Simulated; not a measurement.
# AlAs+ (quartet): PBE, r2SCAN, PBE0 over a scan of the distance Al1–As2, cc-pVDZ, part 2 of 3

Gaussian basis; cc-pVDZ, all electrons in the functionals. Earlier steps stand in the parts before.

## Step 19: r2SCAN, 4.110 Å

Contents of in.yaml:

```yaml
crystal:
  periodic: [false, false, false]
  atoms:
    - {symbol: Al, position_ang: [0.000000, 0.000000, 0.000000]}
    - {symbol: As, position_ang: [0.000000, 0.000000, 4.110000]}
basis:
  gaussian: {orbitals: cc-pVDZ}
total_charge: 1
magnetization: {spin_polarized: true, initial_magnetization: 3}
hamiltonian: {xc: {name: r2SCAN}}
```

Started as:

```sh
$ dft run in.yaml --threads 1 --pin off --events-out ev --progress --plain --max-ram 2393MiB
```

Output, cut to the lines that bear on the results:

```text
Functional definition: r2SCAN
  name "r2SCAN"
  cite "Furness, Kaplan, Ning, Perdew & Sun, J. Phys. Chem. Lett. 11, 8208 (2020) doi:10.1021/acs.jpclett.0c02405"
  cite "Furness, Kaplan, Ning, Perdew & Sun, J. Phys. Chem. Lett. 11, 9248 (2020) doi:10.1021/acs.jpclett.0c03077"
  parent r2scan
[...]
511 factors; integrals over basis functions are off by at most 3.0e-4 eV
[...]
mean field -67426.62330995 eV, -2477.8827032339 hartree, gradient 6.9e-5 eV, S^2 3.751424; 0 other end points of the search recorded, 0 dependent functions left out
reference -67426.62332317 eV, -2477.8827037197 hartree; 24, 21 occupied and 21, 24 virtual orbitals, 511 factors
Total energy: -67426.62332317 eV, -2477.8827037197 hartree
```

It took 2.9 s on 1 thread of Arm Neoverse V2, shared host.

From the report: ⟨S²⟩ of the determinant 3.751 (pure quartet: 3.75).

From 2.582 Å: +61.5 kJ/mol.

## Step 20: r2SCAN, 4.859 Å

Contents of in.yaml:

```yaml
crystal:
  periodic: [false, false, false]
  atoms:
    - {symbol: Al, position_ang: [0.000000, 0.000000, 0.000000]}
    - {symbol: As, position_ang: [0.000000, 0.000000, 4.859000]}
basis:
  gaussian: {orbitals: cc-pVDZ}
total_charge: 1
magnetization: {spin_polarized: true, initial_magnetization: 3}
hamiltonian: {xc: {name: r2SCAN}}
output: {forces: true}
```

Launched as before.

Output, cut to the lines that bear on the results:

```text
Functional definition: r2SCAN
  name "r2SCAN"
  cite "Furness, Kaplan, Ning, Perdew & Sun, J. Phys. Chem. Lett. 11, 8208 (2020) doi:10.1021/acs.jpclett.0c02405"
  cite "Furness, Kaplan, Ning, Perdew & Sun, J. Phys. Chem. Lett. 11, 9248 (2020) doi:10.1021/acs.jpclett.0c03077"
  parent r2scan
[...]
511 factors; integrals over basis functions are off by at most 1.9e-4 eV
[...]
mean field -67426.48087986 eV, -2477.8774690245 hartree, gradient 7.8e-5 eV, S^2 3.750717; 0 other end points of the search recorded, 0 dependent functions left out
[...]
reference -67426.48089401 eV, -2477.8774695445 hartree; 24, 21 occupied and 21, 24 virtual orbitals, 511 factors
Total energy: -67426.48089401 eV, -2477.8774695445 hartree
Atom 0 at     0.000000     0.000000     0.000000 Å, force    -0.000000    -0.000000     0.130560 eV/Å
Atom 1 at     0.000000     0.000000     4.859000 Å, force    -0.000000     0.000000    -0.130560 eV/Å
Dipole moment:     0.000000     0.000000    -3.039111 e Å
```

It took 3.1 s on 1 thread of Arm Neoverse V2, shared host.

From the report: ⟨S²⟩ of the determinant 3.751 (pure quartet: 3.75).

From 2.582 Å: +75.2 kJ/mol.

## Step 21: r2SCAN, 5.712 Å

Contents of in.yaml:

```yaml
crystal:
  periodic: [false, false, false]
  atoms:
    - {symbol: Al, position_ang: [0.000000, 0.000000, 0.000000]}
    - {symbol: As, position_ang: [0.000000, 0.000000, 5.712000]}
basis:
  gaussian: {orbitals: cc-pVDZ}
total_charge: 1
magnetization: {spin_polarized: true, initial_magnetization: 3}
hamiltonian: {xc: {name: r2SCAN}}
```

The command is unchanged.

Output, cut to the lines that bear on the results:

```text
Functional definition: r2SCAN
  name "r2SCAN"
  cite "Furness, Kaplan, Ning, Perdew & Sun, J. Phys. Chem. Lett. 11, 8208 (2020) doi:10.1021/acs.jpclett.0c02405"
  cite "Furness, Kaplan, Ning, Perdew & Sun, J. Phys. Chem. Lett. 11, 9248 (2020) doi:10.1021/acs.jpclett.0c03077"
  parent r2scan
[...]
511 factors; integrals over basis functions are off by at most 2.5e-4 eV
[...]
mean field -67426.40989649 eV, -2477.8748604339 hartree, gradient 7.8e-6 eV, S^2 3.750636; 5 other end points of the search recorded, 0 dependent functions left out
reference -67426.40991158 eV, -2477.8748609883 hartree; 24, 21 occupied and 21, 24 virtual orbitals, 511 factors
Total energy: -67426.40991158 eV, -2477.8748609883 hartree
```

It took 4 s on 1 thread of Arm Neoverse V2, shared host.

From the report: ⟨S²⟩ of the determinant 3.751 (pure quartet: 3.75).

From 2.582 Å: +82.1 kJ/mol.

## Step 22: r2SCAN, 6.912 Å

in.yaml, as its differences from that of step 21:

```diff
@@ -4,3 +4,3 @@
     - {symbol: Al, position_ang: [0.000000, 0.000000, 0.000000]}
-    - {symbol: As, position_ang: [0.000000, 0.000000, 5.712000]}
+    - {symbol: As, position_ang: [0.000000, 0.000000, 6.912000]}
 basis:
```

Same command.

Output, cut to the lines that bear on the results:

```text
Functional definition: r2SCAN
  name "r2SCAN"
  cite "Furness, Kaplan, Ning, Perdew & Sun, J. Phys. Chem. Lett. 11, 8208 (2020) doi:10.1021/acs.jpclett.0c02405"
  cite "Furness, Kaplan, Ning, Perdew & Sun, J. Phys. Chem. Lett. 11, 9248 (2020) doi:10.1021/acs.jpclett.0c03077"
  parent r2scan
[...]
511 factors; integrals over basis functions are off by at most 8.8e-5 eV
[...]
mean field -67426.38818134 eV, -2477.8740624169 hartree, gradient 6.3e-6 eV, S^2 3.750674; 2 other end points of the search recorded, 0 dependent functions left out
reference -67426.38819788 eV, -2477.8740630247 hartree; 24, 21 occupied and 21, 24 virtual orbitals, 511 factors
Total energy: -67426.38819788 eV, -2477.8740630247 hartree
```

Run time: 5.5 s. Hardware: 1 thread of Arm Neoverse V2, shared host.

From the report: ⟨S²⟩ of the determinant 3.751 (pure quartet: 3.75).

From 2.582 Å: +84.1 kJ/mol.

## Step 23: r2SCAN, 8.827 Å

Contents of in.yaml:

```yaml
crystal:
  periodic: [false, false, false]
  atoms:
    - {symbol: Al, position_ang: [0.000000, 0.000000, 0.000000]}
    - {symbol: As, position_ang: [0.000000, 0.000000, 8.827000]}
basis:
  gaussian: {orbitals: cc-pVDZ}
total_charge: 1
magnetization: {spin_polarized: true, initial_magnetization: 3}
hamiltonian: {xc: {name: r2SCAN}}
output: {forces: true}
```

The command is unchanged.

Output, cut to the lines that bear on the results:

```text
Functional definition: r2SCAN
  name "r2SCAN"
  cite "Furness, Kaplan, Ning, Perdew & Sun, J. Phys. Chem. Lett. 11, 8208 (2020) doi:10.1021/acs.jpclett.0c02405"
  cite "Furness, Kaplan, Ning, Perdew & Sun, J. Phys. Chem. Lett. 11, 9248 (2020) doi:10.1021/acs.jpclett.0c03077"
  parent r2scan
[...]
511 factors; integrals over basis functions are off by at most 8.8e-5 eV
[...]
mean field -67426.40924058 eV, -2477.8748363298 hartree, gradient 1.9e-9 eV, S^2 3.750820; 8 other end points of the search recorded, 0 dependent functions left out
[...]
reference -67426.40925901 eV, -2477.8748370069 hartree; 24, 21 occupied and 21, 24 virtual orbitals, 511 factors
Total energy: -67426.40925901 eV, -2477.8748370069 hartree
Atom 0 at     0.000000     0.000000     0.000000 Å, force    -0.000000     0.000000    -0.015364 eV/Å
Atom 1 at     0.000000     0.000000     8.827000 Å, force     0.000000    -0.000000     0.015364 eV/Å
Dipole moment:    -0.000012     0.000035    -5.415596 e Å
```

Run time: 28 s. Hardware: 1 thread of Arm Neoverse V2, shared host.

From the report: ⟨S²⟩ of the determinant 3.751 (pure quartet: 3.75).

From 2.582 Å: +82.1 kJ/mol.

## Step 24: PBE0, 2.041 Å

Contents of in.yaml:

```yaml
crystal:
  periodic: [false, false, false]
  atoms:
    - {symbol: Al, position_ang: [0.000000, 0.000000, 0.000000]}
    - {symbol: As, position_ang: [0.000000, 0.000000, 2.041000]}
basis:
  gaussian: {orbitals: cc-pVDZ}
total_charge: 1
magnetization: {spin_polarized: true, initial_magnetization: 3}
hamiltonian: {xc: {name: PBE0}}
output: {orbitals: {seedname: orbitals}}
```

Same command.

Output, cut to the lines that bear on the results:

```text
Functional definition: PBE0
  name "PBE0"
  cite "Adamo & Barone, J. Chem. Phys. 110, 6158 (1999) doi:10.1063/1.478522"
  cite "Perdew, Burke & Ernzerhof, Phys. Rev. Lett. 77, 3865 (1996) doi:10.1103/PhysRevLett.77.3865"
  parent pbe
[...]
511 factors; integrals over basis functions are off by at most 8.8e-4 eV
[...]
mean field -67416.55611181 eV, -2477.5127405260 hartree, gradient 2.7e-5 eV, S^2 3.753161; 0 other end points of the search recorded, 0 dependent functions left out
reference -67416.55613538 eV, -2477.5127413922 hartree; 24, 21 occupied and 21, 24 virtual orbitals, 511 factors
Total energy: -67416.55613538 eV, -2477.5127413922 hartree
```

Wall time 1.2 s (1 thread of Arm Neoverse V2, shared host).

From the report: ⟨S²⟩ of the determinant 3.753 (pure quartet: 3.75).

## Step 25: PBE0, 2.315 Å

Contents of in.yaml:

```yaml
crystal:
  periodic: [false, false, false]
  atoms:
    - {symbol: Al, position_ang: [0.000000, 0.000000, 0.000000]}
    - {symbol: As, position_ang: [0.000000, 0.000000, 2.315000]}
basis:
  gaussian: {orbitals: cc-pVDZ}
total_charge: 1
magnetization: {spin_polarized: true, initial_magnetization: 3}
hamiltonian: {xc: {name: PBE0}}
output: {forces: true, orbitals: {seedname: orbitals}}
```

Same command.

Output, cut to the lines that bear on the results:

```text
Functional definition: PBE0
  name "PBE0"
  cite "Adamo & Barone, J. Chem. Phys. 110, 6158 (1999) doi:10.1063/1.478522"
  cite "Perdew, Burke & Ernzerhof, Phys. Rev. Lett. 77, 3865 (1996) doi:10.1103/PhysRevLett.77.3865"
  parent pbe
[...]
511 factors; integrals over basis functions are off by at most 6.8e-4 eV
[...]
mean field -67417.75849076 eV, -2477.5569271375 hartree, gradient 1.4e-5 eV, S^2 3.756928; 0 other end points of the search recorded, 0 dependent functions left out
[...]
reference -67417.75851430 eV, -2477.5569280025 hartree; 24, 21 occupied and 21, 24 virtual orbitals, 511 factors
Total energy: -67417.75851430 eV, -2477.5569280025 hartree
Atom 0 at     0.000000     0.000000     0.000000 Å, force    -0.000000    -0.000000    -1.963661 eV/Å
Atom 1 at     0.000000     0.000000     2.315000 Å, force     0.000000     0.000000     1.963661 eV/Å
Dipole moment:     0.000000     0.000000    -0.929175 e Å
```

Run time: 1.6 s. Hardware: 1 thread of Arm Neoverse V2, shared host.

From the report: ⟨S²⟩ of the determinant 3.757 (pure quartet: 3.75).

The fields below are evaluated on a grid from the run's orbitals.

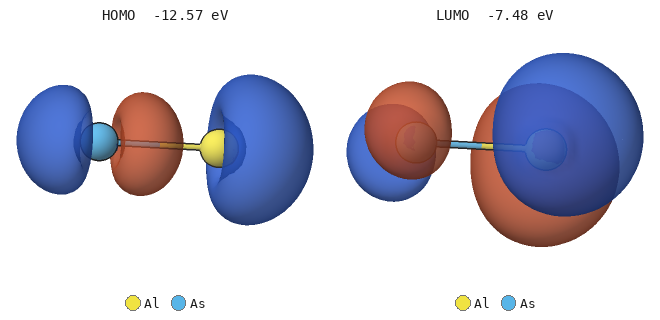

PBE0/cc-pVDZ orbitals (alpha spin) near the gap, drawn at the value that encloses 70 % of each; the two colours are the two signs.

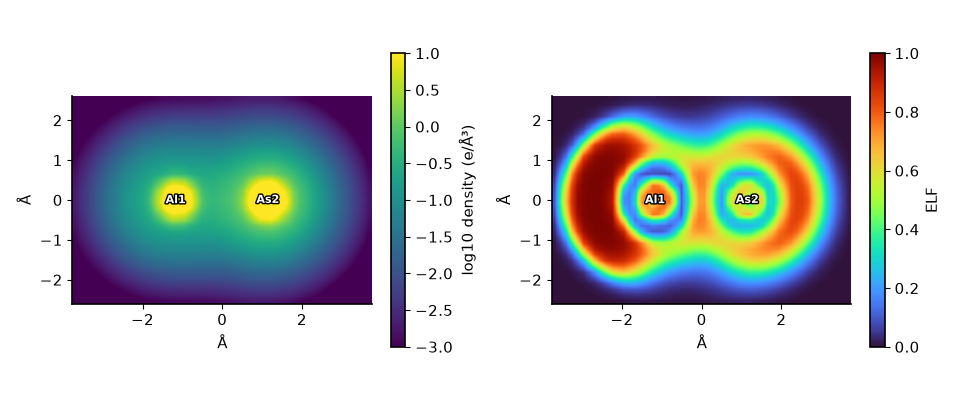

Density (left) and ELF (right) in a plane through or near 2 of the atoms.

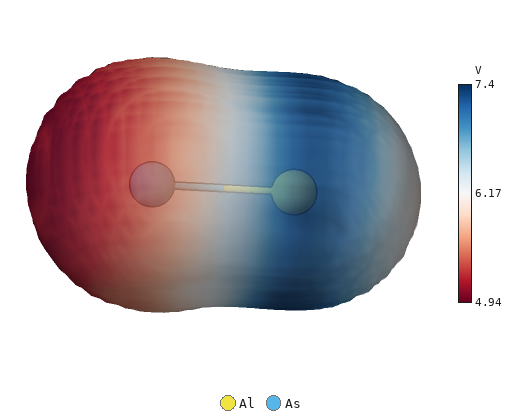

Electrostatic potential on the surface of density 0.002 e/bohr³; red is low, blue high. It runs from 4.94 V near As2 to 7.40 V near Al1.

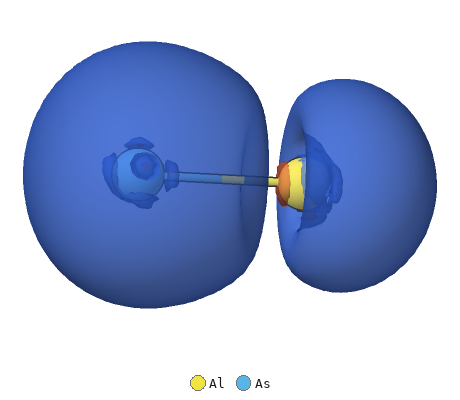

Spin density at ±0.02 e/Å³ (alpha excess blue, beta excess red).

## Step 26: PBE0, 2.582 Å

in.yaml, as its differences from that of step 25:

```diff
@@ -4,3 +4,3 @@
     - {symbol: Al, position_ang: [0.000000, 0.000000, 0.000000]}
-    - {symbol: As, position_ang: [0.000000, 0.000000, 2.315000]}
+    - {symbol: As, position_ang: [0.000000, 0.000000, 2.582200]}
 basis:
```

The command is unchanged.

Output, cut to the lines that bear on the results:

```text
Functional definition: PBE0
  name "PBE0"
  cite "Adamo & Barone, J. Chem. Phys. 110, 6158 (1999) doi:10.1063/1.478522"
  cite "Perdew, Burke & Ernzerhof, Phys. Rev. Lett. 77, 3865 (1996) doi:10.1103/PhysRevLett.77.3865"
  parent pbe
[...]
511 factors; integrals over basis functions are off by at most 7.8e-4 eV
[...]
mean field -67417.98261865 eV, -2477.5651636856 hartree, gradient 3.1e-5 eV, S^2 3.761490; 0 other end points of the search recorded, 0 dependent functions left out
[...]
reference -67417.98264216 eV, -2477.5651645495 hartree; 24, 21 occupied and 21, 24 virtual orbitals, 511 factors
Total energy: -67417.98264216 eV, -2477.5651645495 hartree
Atom 0 at     0.000000     0.000000     0.000000 Å, force    -0.000000    -0.000000    -0.083930 eV/Å
Atom 1 at     0.000000     0.000000     2.582200 Å, force     0.000000     0.000000     0.083930 eV/Å
Dipole moment:     0.000000     0.000000    -1.070693 e Å
```

Run time: 1.5 s. Hardware: 1 thread of Arm Neoverse V2, shared host.

From the report: ⟨S²⟩ of the determinant 3.761 (pure quartet: 3.75).

Orbitals, density, ELF and potential are computed afterwards from the orbital file.

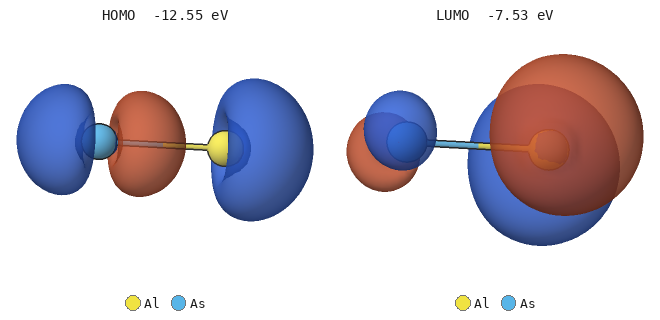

PBE0/cc-pVDZ orbitals (alpha spin) near the gap, drawn at the value that encloses 70 % of each; the two colours are the two signs.

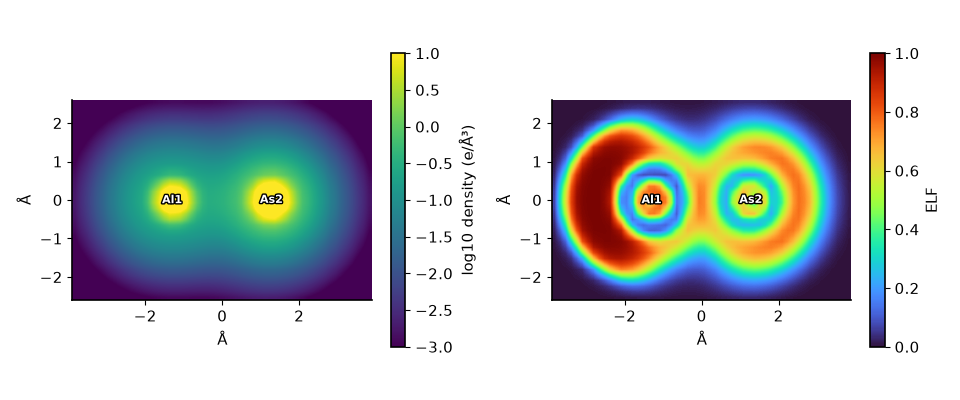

Density (left) and ELF (right) in a plane through or near 2 of the atoms.

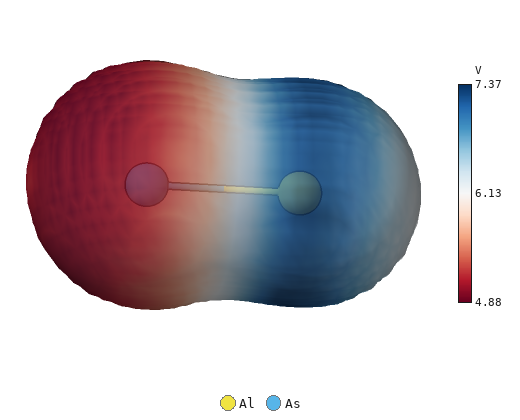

The potential that a unit positive charge feels on the 0.002 e/bohr³ surface, from 4.88 V near As2 to 7.37 V near Al1.

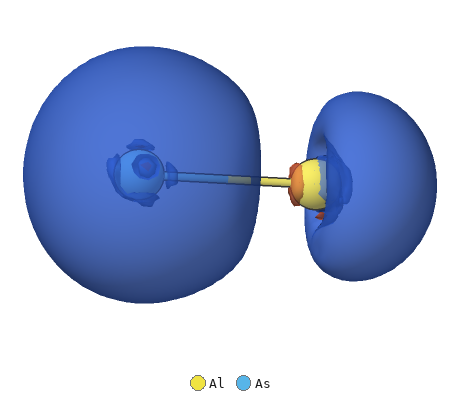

Spin density at ±0.02 e/Å³ (alpha excess blue, beta excess red).

## Step 27: PBE0, 2.773 Å

Contents of in.yaml:

```yaml
crystal:
  periodic: [false, false, false]
  atoms:
    - {symbol: Al, position_ang: [0.000000, 0.000000, 0.000000]}
    - {symbol: As, position_ang: [0.000000, 0.000000, 2.773000]}
basis:
  gaussian: {orbitals: cc-pVDZ}
total_charge: 1
magnetization: {spin_polarized: true, initial_magnetization: 3}
hamiltonian: {xc: {name: PBE0}}
output: {orbitals: {seedname: orbitals}}
```

Launched as before.

Output, cut to the lines that bear on the results:

```text
Functional definition: PBE0
  name "PBE0"
  cite "Adamo & Barone, J. Chem. Phys. 110, 6158 (1999) doi:10.1063/1.478522"
  cite "Perdew, Burke & Ernzerhof, Phys. Rev. Lett. 77, 3865 (1996) doi:10.1103/PhysRevLett.77.3865"
  parent pbe
[...]
511 factors; integrals over basis functions are off by at most 9.4e-4 eV
[...]
mean field -67417.95145690 eV, -2477.5640185121 hartree, gradient 5.5e-5 eV, S^2 3.762437; 0 other end points of the search recorded, 0 dependent functions left out
reference -67417.95148052 eV, -2477.5640193802 hartree; 24, 21 occupied and 21, 24 virtual orbitals, 511 factors
Total energy: -67417.95148052 eV, -2477.5640193802 hartree
```

Wall time 1.2 s (1 thread of Arm Neoverse V2, shared host).

From the report: ⟨S²⟩ of the determinant 3.762 (pure quartet: 3.75).

From 2.582 Å: +3.0 kJ/mol.

## Step 28: PBE0, 3.166 Å

in.yaml, as its differences from that of step 27:

```diff
@@ -4,3 +4,3 @@
     - {symbol: Al, position_ang: [0.000000, 0.000000, 0.000000]}
-    - {symbol: As, position_ang: [0.000000, 0.000000, 2.773000]}
+    - {symbol: As, position_ang: [0.000000, 0.000000, 3.166000]}
 basis:
```

Launched as before.

Output, cut to the lines that bear on the results:

```text
Functional definition: PBE0
  name "PBE0"
  cite "Adamo & Barone, J. Chem. Phys. 110, 6158 (1999) doi:10.1063/1.478522"
  cite "Perdew, Burke & Ernzerhof, Phys. Rev. Lett. 77, 3865 (1996) doi:10.1103/PhysRevLett.77.3865"
  parent pbe
[...]
511 factors; integrals over basis functions are off by at most 7.5e-4 eV
[...]
mean field -67417.77497907 eV, -2477.5575330716 hartree, gradient 1.4e-5 eV, S^2 3.758022; 0 other end points of the search recorded, 0 dependent functions left out
reference -67417.77500325 eV, -2477.5575339604 hartree; 24, 21 occupied and 21, 24 virtual orbitals, 511 factors
Total energy: -67417.77500325 eV, -2477.5575339604 hartree
```

Wall time 1.4 s (1 thread of Arm Neoverse V2, shared host).

From the report: ⟨S²⟩ of the determinant 3.758 (pure quartet: 3.75).

From 2.582 Å: +20.0 kJ/mol.

## Step 29: PBE0, 3.546 Å

in.yaml, as its differences from that of step 28:

```diff
@@ -4,3 +4,3 @@
     - {symbol: Al, position_ang: [0.000000, 0.000000, 0.000000]}
-    - {symbol: As, position_ang: [0.000000, 0.000000, 3.166000]}
+    - {symbol: As, position_ang: [0.000000, 0.000000, 3.546000]}
 basis:
```

Same command.

Output, cut to the lines that bear on the results:

```text
Functional definition: PBE0
  name "PBE0"
  cite "Adamo & Barone, J. Chem. Phys. 110, 6158 (1999) doi:10.1063/1.478522"
  cite "Perdew, Burke & Ernzerhof, Phys. Rev. Lett. 77, 3865 (1996) doi:10.1103/PhysRevLett.77.3865"
  parent pbe
[...]
511 factors; integrals over basis functions are off by at most 6.1e-4 eV
[...]
mean field -67417.60620623 eV, -2477.5513307842 hartree, gradient 8.3e-5 eV, S^2 3.753477; 0 other end points of the search recorded, 0 dependent functions left out
reference -67417.60623103 eV, -2477.5513316957 hartree; 24, 21 occupied and 21, 24 virtual orbitals, 511 factors
Total energy: -67417.60623103 eV, -2477.5513316957 hartree
```

Wall time 1.2 s (1 thread of Arm Neoverse V2, shared host).

From the report: ⟨S²⟩ of the determinant 3.753 (pure quartet: 3.75).

From 2.582 Å: +36.3 kJ/mol.

## Step 30: PBE0, 4.110 Å

in.yaml, as its differences from that of step 29:

```diff
@@ -4,3 +4,3 @@
     - {symbol: Al, position_ang: [0.000000, 0.000000, 0.000000]}
-    - {symbol: As, position_ang: [0.000000, 0.000000, 3.546000]}
+    - {symbol: As, position_ang: [0.000000, 0.000000, 4.110000]}
 basis:
```

Same command.

Output, cut to the lines that bear on the results:

```text
Functional definition: PBE0
  name "PBE0"
  cite "Adamo & Barone, J. Chem. Phys. 110, 6158 (1999) doi:10.1063/1.478522"
  cite "Perdew, Burke & Ernzerhof, Phys. Rev. Lett. 77, 3865 (1996) doi:10.1103/PhysRevLett.77.3865"
  parent pbe
[...]
511 factors; integrals over basis functions are off by at most 3.0e-4 eV
[...]
mean field -67417.42047951 eV, -2477.5445054531 hartree, gradient 4.1e-5 eV, S^2 3.750956; 0 other end points of the search recorded, 0 dependent functions left out
reference -67417.42050500 eV, -2477.5445063900 hartree; 24, 21 occupied and 21, 24 virtual orbitals, 511 factors
Total energy: -67417.42050500 eV, -2477.5445063900 hartree
```

Run time: 1.2 s. Hardware: 1 thread of Arm Neoverse V2, shared host.

From the report: ⟨S²⟩ of the determinant 3.751 (pure quartet: 3.75).

From 2.582 Å: +54.2 kJ/mol.

(Part 2 of 3 ends here.)
